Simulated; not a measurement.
**Run report: CH₄F₂Si, single-point calculation**

- system: CH₄F₂Si
- method: RKS PBE0-D4/def2-TZVPP

The geometry is the reactant side of a reaction. The reaction was set up to form H2–H4 and to break Si1–H2 and C3–H4 (atoms counted from 1 in the order of the input); sticks are drawn by distance alone. The geometry comes from this level: PBE0-D4/def2-TZVP.

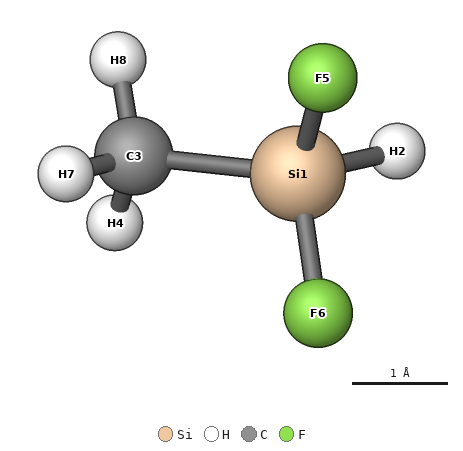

The structure as given in the input (ball-and-stick view, seen at a tilt; atoms are numbered from 1 in the order of the input).

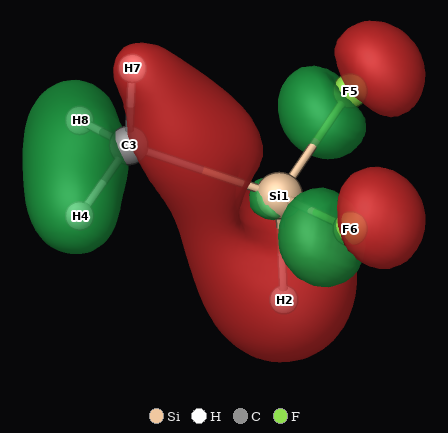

One frontier orbital at ±0.15 Å⁻³ᐟ² (green and red are the two phases), seen at an oblique angle. The HOMO−1, at −11.20 eV. By Hirshfeld shares it lies mainly on Si1 (20 %), C3 (20 %), H2 (15 %), F5 (15 %) and F6 (15 %).

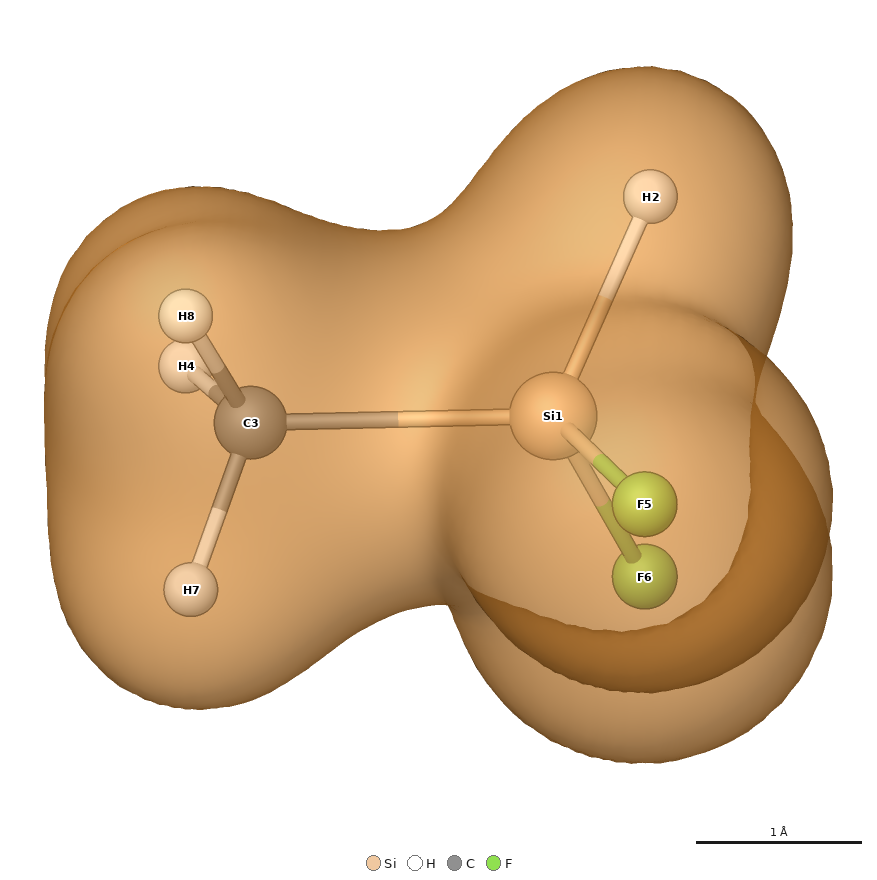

Isosurface of the total electron density at 0.1 e/Å³ (orange), seen from the side. At this value the surface is in one piece. On the grid the lowest density along these lines, outside the cores, is 1 e/Å³ (Si–F, 1.59 Å), 0.92 e/Å³ (C–Si, 1.84 Å), 1.9 e/Å³ (C–H, 1.09 Å) and 0.85 e/Å³ (Si–H, 1.48 Å).

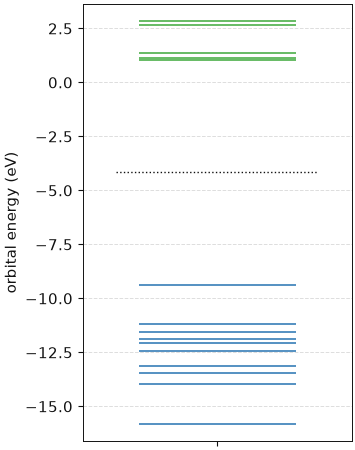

Orbital energies near the frontier; the dotted line parts filled from empty levels, and levels within 0.02 eV of each other stand side by side. Highest filled −9.38 eV, lowest empty 1.05 eV, 10.43 eV apart.

The input that produced these results follows, with the program's output.

## The input
```yaml
crystal:
  periodic: [false, false, false]
  atoms:
    - {symbol: Si, position_ang: [-0.422714, -0.074637, 0.736087]}
    - {symbol: H, position_ang: [0.120523, -1.034056, 1.719048]}
    - {symbol: C, position_ang: [0.528122, 0.046379, -0.834298]}
    - {symbol: H, position_ang: [0.559089, -0.921999, -1.339645]}
    - {symbol: F, position_ang: [-0.485759, 1.350935, 1.439236]}
    - {symbol: F, position_ang: [-1.923646, -0.501051, 0.426354]}
    - {symbol: H, position_ang: [0.068804, 0.772184, -1.509558]}
    - {symbol: H, position_ang: [1.555481, 0.362245, -0.637123]}
basis:
  gaussian: {orbitals: def2-TZVPP}
hamiltonian: {xc: pbe0, dispersion: d4}
output: {orbitals: {seedname: orbitals}}
```

Launched with:
```bash
dft run in.yaml --threads 2 --pin off --events-out ev --progress --plain --max-ram 4352MiB
```

## The program's output
```
Functional definition: PBE0
  name "PBE0"
  cite "Adamo & Barone, J. Chem. Phys. 110, 6158 (1999) doi:10.1063/1.478522"
  cite "Perdew, Burke & Ernzerhof, Phys. Rev. Lett. 77, 3865 (1996) doi:10.1103/PhysRevLett.77.3865"
  parent pbe
  parameter a = 0.25
  parameter kappa = 0.804
  parameter beta = 0.06672455060314922
  exchange = (1 - a)*pbe_x(kappa = kappa, mu = beta*pi^2/3) + a*exact_x
  correlation = pbe_c(beta = beta)
1019 factors; their error is unknown
mean field evaluation 1: about -14404.4581 eV, gradient 6.0e1 eV
mean field evaluation 2: about -14401.6551 eV, gradient 7.2e1 eV
mean field evaluation 4: about -14410.9270 eV, gradient 2.7e0 eV
mean field evaluation 8: about -14410.9415 eV, gradient 4.0e-2 eV
mean field evaluation 16: about -14410.9749 eV, gradient 3.4e-5 eV
mean field -14410.97486010 eV, -529.5935579992 hartree, gradient 3.4e-5 eV, S^2 0.000000; 0 other end points of the search recorded, 0 dependent functions left out
reference -14410.97488580 eV, -529.5935589434 hartree; 21, 21 occupied and 170, 170 virtual orbitals, 1019 factors
Total energy: -14411.07874701 eV, -529.5973757726 hartree
```

## Summary

- outcome: converged
- total energy: −14411.0787 eV
- mean-field energy: −14410.9749 eV
- dispersion energy: −0.1039 eV
- SCF solution under orbital rotations: stable
- HOMO: −9.38 eV
- LUMO: 1.05 eV
- hardware: 2 threads of AMD EPYC, 15 GiB of memory available, shared host
- wall time: 1.2 s (CPU time 2.2 s)
- peak memory: 0.41 GiB
